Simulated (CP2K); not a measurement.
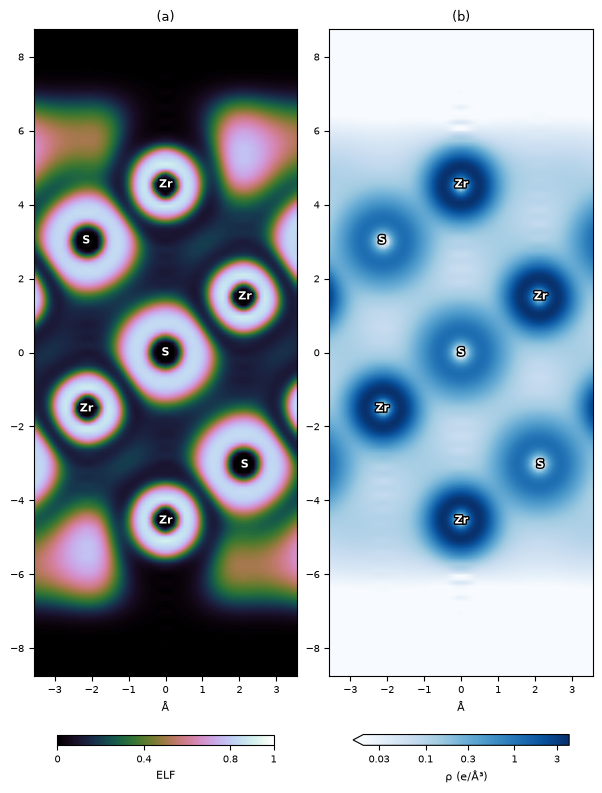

Zr4S3 (slab). (a) electron localisation function; (b) valence electron density on the (110) plane of the calculation cell, a cut from vacuum to vacuum.

Not relaxed (largest force 1.4 eV/Å).

Computed with Kohn-Sham DFT of a periodic cell, PBE, GTH-PBE with UZH-TZVP basis in CP2K 2026.2.

What does the map show?

- Atoms in the plane: Zr and S.
- Zr–S (2.62 Å): the density is about 0.34 e/Å³ at the midpoint; the ELF peaks at about 0.85 in the valence shell of S, 0.8 Å from its nucleus, and is about 0.25 at the midpoint (no shared electron pair shows on this line).
- The density dies away to nearly zero in the vacuum.
- The features right at Zr lie inside the core regions, where the map follows smoothed inner orbitals and isn't to be read closely.

Timing: the CP2K run behind this needed 93 s of wall time on 2 MPI ranks of Arm Neoverse V1. The command was `OMP_NUM_THREADS=1 mpirun -n 2 cp2k.psmp -i zr4s3_workfunction.inp -o zr4s3_workfunction.out`. The host was shared, so the time is rough.
